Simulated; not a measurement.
**Cost against accuracy in the optics of Ti2CF2 (model structure)**

Aim: to see which settings the spectrum of Ti2CF2 (model structure) depends on, and what each costs. The structure is a model built here, which may or may not match a known phase.

Method: DFT, PBE, plane-wave PAW, default files, scalar-relativistic, independent-particle optical response without local fields.

## (1) Set-up

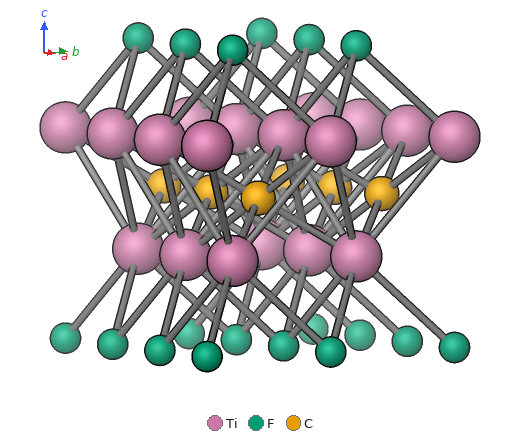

The cell as given, from the side, with the c axis up (titanium pink, fluorine teal, carbon orange). 3×2×1 cells are drawn. Bonds to atoms that aren't drawn are left out. Some periodic images of atoms are drawn too.

The cell holds 5 atoms: 2 Ti, 2 F and 1 C. Cell: a = 2.797 Å, b = 2.797 Å, c = 33.401 Å, α = 90.0°, β = 90.0°, γ = 120.0°. All Cl replaced by F in a single layer of Ti2CCl2. Vacuum lies along c. The height across the vacuum is the one that the program set for its solve, not the one typed.

## (2) Relaxation

Spectra hang on bond lengths, so the cell is first brought to its minimum.

This step: DFT, PBE, plane-wave PAW, default files, scalar-relativistic, relaxation.

File input.yaml:

```yaml
crystal:
  lattice:
    - [2.79723314, 0.0, 0.0]
    - [-1.39861657, 2.42247496, 0.0]
    - [0.0, 0.0, 21.54955126]
  atoms:
    - { symbol: Ti, position: [0.0, 0.0, 0.54366891] }
    - { symbol: Ti, position: [0.66666667, 0.33333333, 0.45633109] }
    - { symbol: F, position: [0.0, 0.0, 0.38862038] }
    - { symbol: F, position: [0.66666667, 0.33333333, 0.61137962] }
    - { symbol: C, position: [0.33333333, 0.66666667, 0.5] }
  periodic: [true, true, false]
kpoints:
  mp_grid: { grid: [11, 11, 1] }
scf:
  occupations: { method: fermi_dirac, width: 0.05 }
hamiltonian:
  xc: pbe
  pseudopotentials: { kind: paw }
output:
  forces: true
  stress: true
relax:
  f_tol: 0.02
  max_steps: 50
  cell: {}
```

Started as:

```console
> dft run input.yaml --threads 4 --pin off --max-ram 8192MiB --backend cpu --events-out ev --progress --plain --runs-dir out
```

Numbers of over 12 decimals in the logs are rounded to 6 here.

What it wrote:

```text
[...]
cell:  # Å, volume = 269.7005 Å³
    - [3.053498, 0, 0]
    - [-1.526749, 2.644407, 0]
    - [0, 0, 33.400723]
  atoms:
    - { symbol: Ti, position: [4.810966401440582e-18, -1.2952602009105532e-17, 0.356666] }
    - { symbol: Ti, position: [0.666667, 0.333333, 0.288516] }
    - { symbol: F, position: [4.810966401440593e-18, -1.2952602009105542e-17, 0.251003] }
    - { symbol: F, position: [0.666667, 0.333333, 0.394180] }
    - { symbol: C, position: [0.333333, 0.666667, 0.322591] }
[key lines of the parts left out:]
SCF converged after 7 iterations
Free energy (F): -6872.485611 eV
Fermi energy:    -4.779454 eV
P = ½ c Tr σ = 0.0099 N/m
```

Elapsed: 13 s, on 4 threads of AMD EPYC 7R13 (Zen 3), shared host; peak memory 0.71 GiB; 45 s of CPU time.

With the open boundary the program solves in a cell lengthened to 33.4 Å along the normal; volumes below are of that cell.

Step by step:

```tsv
step	energy less that of the first step (eV)	largest force component (eV/Å)	volume (Å³)
1	0.0000	12.0308	226.33
2	-3.1112	3.4714	249.34
3	-3.5516	0.9743	258.30
4	-3.6104	0.0878	265.96
5	-3.6131	0.0069	264.84
6*	-3.7090	0.0144	264.84
7	-3.7148	0.0647	269.99
8	-3.7156	0.0075	269.70
9*	-3.7193	0.0070	269.70
```

Relaxation steps marked * repeat the geometry before them on a plane-wave basis chosen anew for their cell, so energy and pressure can jump there.

Forces are held to the 12 operations that the run works with; a distortion that breaks them can't arise in this run.

```tsv
cell as run	before	after	change
a (Å)	2.797	3.053	+9.2 %
b (Å)	2.797	3.053	+9.2 %
```

The atoms that moved most (Å, along periodic axes as changes of fractional coordinates times the final cell, across vacuum about the mean position):

```tsv
atom	dx	dy	dz	length
Ti1	0.000	0.000	0.197	0.197
Ti2	0.000	0.000	-0.197	0.197
F3	0.000	0.000	0.009	0.009
F4	0.000	0.000	-0.009	0.009
```

The relaxed structure:

```xyz
5
Lattice="3.0535 0.0000 0.0000 -1.5267 2.6444 0.0000 0.0000 0.0000 33.4007" Properties=species:S:1:pos:R:3
Ti    0.0000    0.0000   11.9129
Ti    1.5267    0.8815    9.6367
F     0.0000    0.0000    8.3837
F     1.5267    0.8815   13.1659
C     0.0000    1.7629   10.7748
```

The relaxation ends with a largest force component of 0.0070 eV/Å.

## (3) Spectrum

The spectrum is a sum over vertical transitions between filled and empty bands at the fixed density, so many empty bands are needed.

This step: DFT, PBE, plane-wave PAW, default files, scalar-relativistic, independent-particle optical response without local fields.

File input.yaml:

```yaml
crystal:
  lattice:
    - [3.0534981321, 0.0, 0.0]
    - [-1.526749066, 2.6444069528, 0.0]
    - [0.0, 0.0, 19.78]
  atoms:
    - { symbol: Ti, position: [0.0, 0.0, 0.5575391489] }
    - { symbol: Ti, position: [0.6666666667, 0.3333333333, 0.4424608511] }
    - { symbol: F, position: [0.0, 0.0, 0.3791148915] }
    - { symbol: F, position: [0.6666666667, 0.3333333333, 0.6208851085] }
    - { symbol: C, position: [0.3333333333, 0.6666666667, 0.5] }
kpoints:
  mp_grid: { grid: [13, 13, 1] }
scf:
  occupations: { method: fermi_dirac, width: 0.05 }
hamiltonian:
  xc: pbe
  pseudopotentials: { kind: paw }
output:
  optics:
    e_range: [0, 20]
    de: 0.05
    sigma: 0.1
    drude_damping: 0.05
    nscf_kmesh: { grid: [18, 18, 1] }
    bands: { spectra_wanted_up_to: 20 }
```

What it wrote:

```text
[...]
Crystal: 5 atoms, lattice volume = 159.717 Å³
Basis set: ecut = 420 eV, 3127 PW (Γ)
Bands: 26, of which v1, the nominal top of the filled ones, is band 21 counted from 1 (20 counted from 0)
[...]
k-points: 21 of 169
[...]
SCF 1 converged in 10 iterations: F = -6872.477053 eV  dr2 = 1.40e-12
[...]
SCF converged after 10 iterations
Free energy (F): -6872.477053 eV
[...]
Fermi energy:    0.959674 eV
[...]
(head of the table of spectra)
# intraband_term = drude
# n_periodic_directions = 2
# eps1_interband_at_0(xx yy zz xy xz yz) = 117.408218 117.408218 4.401175 0.000000 0.000000 0.000000
# eps1_interband_at_0_completed(xx yy zz) = 117.437168 117.437168 4.430100
# k_sum = mesh_cells
# eps2_relative_error = 0.0019
# drude_weight_relative_error = 0.0052
# eps1_interband_at_0_relative_error = 0.0105
# f_sum_interband_n_eff(xx yy zz) = 23.016647 23.016647 23.990256
# f_sum_interband_n_eff_momentum_only(xx yy zz) = 18.319762 18.319762 19.112676
# fermi_ev = 0.976702
# fermi_mp_grid = 18 18 1
# fermi_mp_shift = 0 0 0
# occupation_method = fermi_dirac
# smearing_width_ev = 5e-2
# drude_damping_ev = 5e-2
# drude_plasma_energy_squared_ev2(xx yy zz xy xz yz) = 8.610369 8.610369 0.000000 0.000000 0.000000 0.000000
# drude_plasma_energy_ev(xx yy zz) = 2.934343 2.934343 0.000000
# f_sum_intraband_n_eff(xx yy zz) = 0.997377 0.997377 0.000000
# f_sum_n_eff(xx yy zz) = 24.014024 24.014024 23.990256 of n_electrons = 42.000000
```

The job ended after 32 s (4 threads; peak memory 1.4 GiB; 2 min of CPU time).

This run has no spin polarisation, although Ti can carry a moment.

Read-outs, printed or worked out from the files:

- strongest absorbance peak: 5.403 eV
- peak absorbance: 26.37 %
- bands summed: 84
- spectra valid up to: 27.90 eV
- program's estimate of the k-sum error in Im epsilon: 0.19 %
- electrons in the f-sum: 24.01

The absorbance of the free sheet, E ∥ x or y has structure finer than the step of the table below, so its rows give means over 1 eV, whole bins alone (the curve runs from 0.3 to 20 eV). Peaks (eV: height): 5.4: 26.4, 8.7: 23.7, 13.8: 8.38, 19.4: 8.21.

The absorbance of the free sheet, E ∥ x or y by photon energy; means over each step:

```tsv
photon energy (eV)	absorbance of the free sheet, E ∥ x or y (%)
1	1.82
2	2.39
3	2.72
4	3.21
5	13.0
6	10.8
7	6.24
8	9.51
9	12.5
10	4.25
11	5.69
12	7.56
13	6.99
14	7.01
15	5.97
16	5.59
17	6.71
18	6.81
19	7.36
```

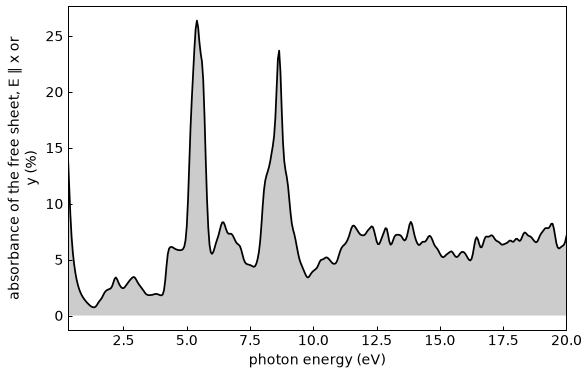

Absorbance of the free sheet, E ∥ x or y against photon energy.

## (4) Open boundary along the normal

A sheet's results per area should not hang on the cell's height; this step tests that.

Changes to input.yaml since step 3:

```diff
@@ -11,2 +11,3 @@
     - { symbol: C, position: [0.3333333333, 0.6666666667, 0.5] }
+  periodic: [true, true, false]
 kpoints:
```

What it wrote:

```text
[...]
Crystal: 5 atoms, lattice volume = 269.407 Å³
Basis set: ecut = 420 eV, 5235 PW (Γ)
Bands: 26, of which v1, the nominal top of the filled ones, is band 21 counted from 1 (20 counted from 0)
[...]
k-points: 21 of 169
[...]
SCF 1 converged in 10 iterations: F = -6872.477276 eV  dr2 = 1.51e-12
[...]
SCF converged after 10 iterations
Free energy (F): -6872.477276 eV
[...]
Fermi energy:    -4.823422 eV
[...]
(head of the table of spectra)
# intraband_term = drude
# n_periodic_directions = 2
[...]
# eps1_interband_at_0_completed(xx yy zz) = 70.023864 70.023864 3.033492
# k_sum = mesh_cells
# eps2_relative_error = 0.0019
# drude_weight_relative_error = 0.0053
# eps1_interband_at_0_relative_error = 0.0106
# f_sum_interband_n_eff(xx yy zz) = 23.573443 23.573443 24.401939
# f_sum_interband_n_eff_momentum_only(xx yy zz) = 18.695195 18.695195 19.387576
# fermi_ev = -4.806395
# fermi_mp_grid = 18 18 1
# fermi_mp_shift = 0 0 0
# occupation_method = fermi_dirac
# smearing_width_ev = 5e-2
# drude_damping_ev = 5e-2
[...]
# drude_plasma_energy_ev(xx yy zz) = 2.259410 2.259410 0.000000
# f_sum_intraband_n_eff(xx yy zz) = 0.997436 0.997436 0.000000
# f_sum_n_eff(xx yy zz) = 24.570879 24.570879 24.401939 of n_electrons = 42.000000
```

The job ended after 63 s (4 threads; peak memory 1.8 GiB; 3.9 min of CPU time).

This step gave:

| Quantity | Value |
| --- | --- |
| bands summed | 112 |
| spectra valid up to | 29.02 eV |
| electrons in the f-sum | 24.57 |

The absorbance of the free sheet has structure finer than the step of the table below, so its rows give means over 1 eV, whole bins alone (the curve runs from 0.3 to 20 eV). Peaks (eV: height): base run 5.4: 26.4, 8.7: 23.7, 13.8: 8.38, 19.4: 8.21; open boundary along the normal 5.4: 26.4, 8.7: 23.7, 13.8: 8.32.

The runs together. The absorbance of the free sheet by photon energy; means over each step:

```tsv
photon energy (eV)	base run (%)	open boundary along the normal (%)
1	1.82	1.82
2	2.39	2.39
3	2.72	2.72
4	3.21	3.21
5	13.0	13.0
6	10.8	10.8
7	6.24	6.24
8	9.51	9.53
9	12.5	12.5
10	4.25	4.25
11	5.69	5.66
12	7.56	7.60
13	6.99	6.96
14	7.01	7.12
15	5.97	5.86
16	5.59	5.57
17	6.71	6.84
18	6.81	6.73
19	7.36	7.10
```

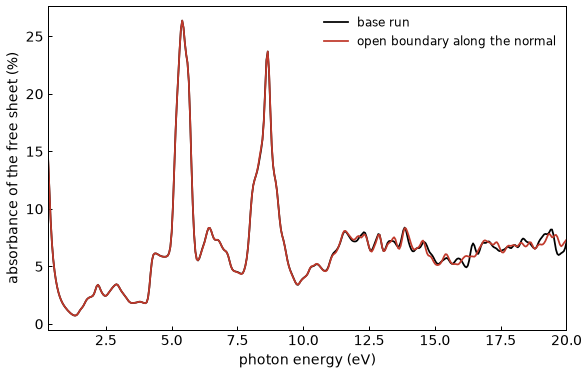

Absorbance of the free sheet, plotted against photon energy.

The strongest peak stays at 5.40 eV, at 2.0 times the base run's time.

## (5) Line width, 0.2 eV

Only the lines' width or shape changes, not the transitions.

Changes to input.yaml since step 4:

```diff
@@ -11,3 +11,2 @@
     - { symbol: C, position: [0.3333333333, 0.6666666667, 0.5] }
-  periodic: [true, true, false]
 kpoints:
@@ -23,3 +22,3 @@
     de: 0.05
-    sigma: 0.1
+    sigma: 0.2
     drude_damping: 0.05
```

What it wrote:

```text
[...]
Crystal: 5 atoms, lattice volume = 159.717 Å³
Basis set: ecut = 420 eV, 3127 PW (Γ)
Bands: 26, of which v1, the nominal top of the filled ones, is band 21 counted from 1 (20 counted from 0)
[...]
k-points: 21 of 169
[...]
SCF 1 converged in 10 iterations: F = -6872.477053 eV  dr2 = 1.40e-12
[...]
SCF converged after 10 iterations
Free energy (F): -6872.477053 eV
[...]
Fermi energy:    0.959674 eV
[...]
(head of the table of spectra)
# intraband_term = drude
# n_periodic_directions = 2
[...]
# eps1_interband_at_0_completed(xx yy zz) = 69.122176 69.122176 4.437163
# k_sum = mesh_cells
# eps2_relative_error = 0.0011
# drude_weight_relative_error = 0.0053
# eps1_interband_at_0_relative_error = 0.0132
# f_sum_interband_n_eff(xx yy zz) = 23.173923 23.173923 24.100235
# f_sum_interband_n_eff_momentum_only(xx yy zz) = 18.425462 18.425462 19.184901
# fermi_ev = 0.976702
# fermi_mp_grid = 18 18 1
# fermi_mp_shift = 0 0 0
# occupation_method = fermi_dirac
# smearing_width_ev = 5e-2
# drude_damping_ev = 5e-2
[...]
# drude_plasma_energy_ev(xx yy zz) = 2.934320 2.934320 0.000000
# f_sum_intraband_n_eff(xx yy zz) = 0.997362 0.997362 0.000000
# f_sum_n_eff(xx yy zz) = 24.171285 24.171285 24.100235 of n_electrons = 42.000000
```

Elapsed: 31 s, on 4 threads; peak memory 1.4 GiB.

This step gave:

```
strongest absorbance peak                           : 5.429 eV
peak absorbance                                     : 24.24 %
bands summed                                        : 85
spectra valid up to                                 : 27.85 eV
program's estimate of the k-sum error in Im epsilon : 0.11 %
electrons in the f-sum                              : 24.17
```

The absorbance of the free sheet has structure finer than the step of the table below, so its rows give means over 1 eV, whole bins alone (the curve runs from 0.3 to 20 eV). Peaks (eV: height): base run 5.4: 26.4, 8.7: 23.7, 13.8: 8.38, 19.4: 8.21; line width, 0.2 eV 5.5: 24.2, 8.7: 20.0, 19.3: 7.86.

The runs together. Absorbance of the free sheet against photon energy; means over each step:

```tsv
photon energy (eV)	base run (%)	line width, 0.2 eV (%)
1	1.82	2.19
2	2.39	2.36
3	2.72	2.72
4	3.21	3.20
5	13.0	13.0
6	10.8	11.1
7	6.24	6.27
8	9.51	9.79
9	12.5	12.4
10	4.25	4.31
11	5.69	5.72
12	7.56	7.49
13	6.99	7.02
14	7.01	7.04
15	5.97	5.95
16	5.59	5.60
17	6.71	6.72
18	6.81	6.80
19	7.36	7.31
```

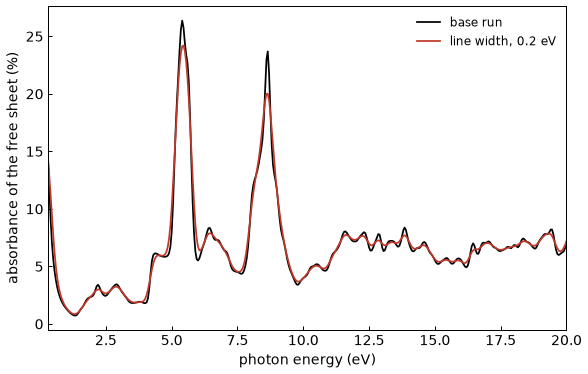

Absorbance of the free sheet, plotted against photon energy.

The strongest peak goes from 5.40 to 5.43 eV, at about the same cost.

## (6) Biaxial strain, x +6.0 %, y +6.0 %

Deforming the cell changes overlaps and with them gaps and oscillator strengths.

Changes to input.yaml since step 5:

```diff
@@ -2,4 +2,4 @@
   lattice:
-    - [3.0534981321, 0.0, 0.0]
-    - [-1.526749066, 2.6444069528, 0.0]
+    - [3.23670802, 0.0, 0.0]
+    - [-1.61835401, 2.8030713699, 0.0]
     - [0.0, 0.0, 19.78]
@@ -12,3 +12,3 @@
 kpoints:
-  mp_grid: { grid: [13, 13, 1] }
+  mp_grid: { grid: [12, 12, 1] }
 scf:
@@ -22,3 +22,3 @@
     de: 0.05
-    sigma: 0.2
+    sigma: 0.1
     drude_damping: 0.05
```

What it wrote:

```text
[...]
Crystal: 5 atoms, lattice volume = 179.458 Å³
Basis set: ecut = 420 eV, 3595 PW (Γ)
Bands: 26, of which v1, the nominal top of the filled ones, is band 21 counted from 1 (20 counted from 0)
[...]
k-points: 19 of 144
[...]
SCF 1 converged in 10 iterations: F = -6872.015518 eV  dr2 = 3.64e-12
[...]
SCF converged after 10 iterations
Free energy (F): -6872.015518 eV
[...]
Fermi energy:    0.176198 eV
[...]
(head of the table of spectra)
# intraband_term = drude
# n_periodic_directions = 2
[...]
# eps1_interband_at_0_completed(xx yy zz) = 118.777154 118.777154 4.445522
# k_sum = mesh_cells
# eps2_relative_error = 0.0016
# drude_weight_relative_error = 0.0013
# eps1_interband_at_0_relative_error = 0.0100
# f_sum_interband_n_eff(xx yy zz) = 23.266246 23.266246 23.788857
# f_sum_interband_n_eff_momentum_only(xx yy zz) = 18.653448 18.653448 19.104604
# fermi_ev = 0.169880
# fermi_mp_grid = 18 18 1
# fermi_mp_shift = 0 0 0
# occupation_method = fermi_dirac
# smearing_width_ev = 5e-2
# drude_damping_ev = 5e-2
[...]
# drude_plasma_energy_ev(xx yy zz) = 2.445679 2.445679 0.000000
# f_sum_intraband_n_eff(xx yy zz) = 0.778482 0.778482 0.000000
# f_sum_n_eff(xx yy zz) = 24.044728 24.044728 23.788857 of n_electrons = 42.000000
```

Elapsed: 35 s, on 4 threads; peak memory 1.4 GiB.

Read-outs, printed or worked out from the files:

* strongest absorbance peak: 4.631 eV
* peak absorbance: 34.28 %
* bands summed: 89
* spectra valid up to: 26.88 eV
* program's estimate of the k-sum error in Im epsilon: 0.16 %
* electrons in the f-sum: 24.04

The atoms keep their fractional positions in the strained cell; they aren't relaxed.

The absorbance of the free sheet has structure finer than the step of the table below, so its rows give means over 1 eV, whole bins alone (the curve runs from 0.3 to 20 eV). Peaks (eV: height): base run 5.4: 26.4, 8.7: 23.7, 13.8: 8.38, 19.4: 8.21; biaxial strain, x +6.0 %, y +6.0 % 4.7: 34.0, 7.5: 18.8, 15.6: 7.86.

The runs together. Table of absorbance of the free sheet by photon energy; means over each step:

```tsv
photon energy (eV)	base run (%)	biaxial strain, x +6.0 %, y +6.0 % (%)
1	1.82	1.68
2	2.39	2.79
3	2.72	2.54
4	3.21	5.94
5	13.0	13.2
6	10.8	6.85
7	6.24	8.88
8	9.51	10.7
9	12.5	4.18
10	4.25	5.53
11	5.69	6.03
12	7.56	6.39
13	6.99	6.41
14	7.01	4.88
15	5.97	5.90
16	5.59	6.14
17	6.71	5.96
18	6.81	6.31
19	7.36	5.66
```

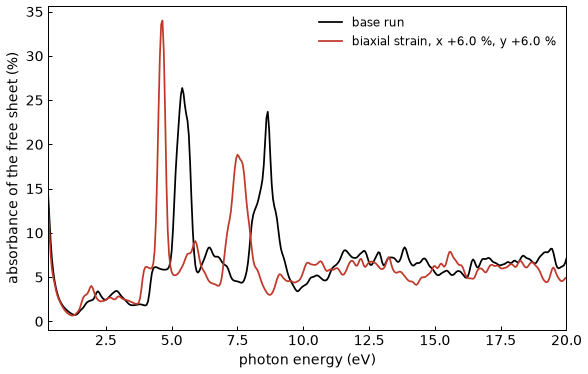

Absorbance of the free sheet, plotted against photon energy.

The strongest peak, at 5.40 eV before, now lies at 4.63 eV, at about the same cost.

## (7) Coarser mesh, 12×12×1

The spectrum is a sum over the zone, so the mesh is the first thing to converge.

Changes to input.yaml since step 6:

```diff
@@ -2,4 +2,4 @@
   lattice:
-    - [3.23670802, 0.0, 0.0]
-    - [-1.61835401, 2.8030713699, 0.0]
+    - [3.0534981321, 0.0, 0.0]
+    - [-1.526749066, 2.6444069528, 0.0]
     - [0.0, 0.0, 19.78]
@@ -12,3 +12,3 @@
 kpoints:
-  mp_grid: { grid: [12, 12, 1] }
+  mp_grid: { grid: [13, 13, 1] }
 scf:
@@ -24,3 +24,3 @@
     drude_damping: 0.05
-    nscf_kmesh: { grid: [18, 18, 1] }
+    nscf_kmesh: { grid: [12, 12, 1] }
     bands: { spectra_wanted_up_to: 20 }
```

What it wrote:

```text
[...]
Crystal: 5 atoms, lattice volume = 159.717 Å³
Basis set: ecut = 420 eV, 3127 PW (Γ)
Bands: 26, of which v1, the nominal top of the filled ones, is band 21 counted from 1 (20 counted from 0)
[...]
k-points: 21 of 169
[...]
SCF 1 converged in 10 iterations: F = -6872.477053 eV  dr2 = 1.40e-12
[...]
SCF converged after 10 iterations
Free energy (F): -6872.477053 eV
[...]
Fermi energy:    0.959674 eV
[...]
(head of the table of spectra)
# intraband_term = drude
# n_periodic_directions = 2
[...]
# eps1_interband_at_0_completed(xx yy zz) = 117.510456 117.510456 4.430639
# k_sum = mesh_cells
# eps2_relative_error = 0.0031
# drude_weight_relative_error = 0.0075
# eps1_interband_at_0_relative_error = 0.0237
# f_sum_interband_n_eff(xx yy zz) = 23.018643 23.018643 23.991960
# f_sum_interband_n_eff_momentum_only(xx yy zz) = 18.340004 18.340004 19.114044
# fermi_ev = 0.976754
# fermi_mp_grid = 12 12 1
# fermi_mp_shift = 0 0 0
# occupation_method = fermi_dirac
# smearing_width_ev = 5e-2
# drude_damping_ev = 5e-2
[...]
# drude_plasma_energy_ev(xx yy zz) = 2.934085 2.934085 0.000000
# f_sum_intraband_n_eff(xx yy zz) = 0.997201 0.997201 0.000000
# f_sum_n_eff(xx yy zz) = 24.015845 24.015845 23.991960 of n_electrons = 42.000000
```

The job ended after 17 s (4 threads; peak memory 1.3 GiB; 63 s of CPU time).

Numbers from this step:

- strongest absorbance peak: 5.403 eV
- peak absorbance: 26.37 %
- bands summed: 84
- spectra valid up to: 27.92 eV
- program's estimate of the k-sum error in Im epsilon: 0.31 %
- electrons in the f-sum: 24.02

(Continued in part 2 of 2.)

[Logs are printed without paths, hosts, clocks, repeated set-up lines and the standing remarks that a program may print on its own settings, such as how far it seeks lower states.]

[Hosts, paths, dates, database ids (printed as entryN), source tags and the programs' standing remarks are cut or masked in the printed files.]
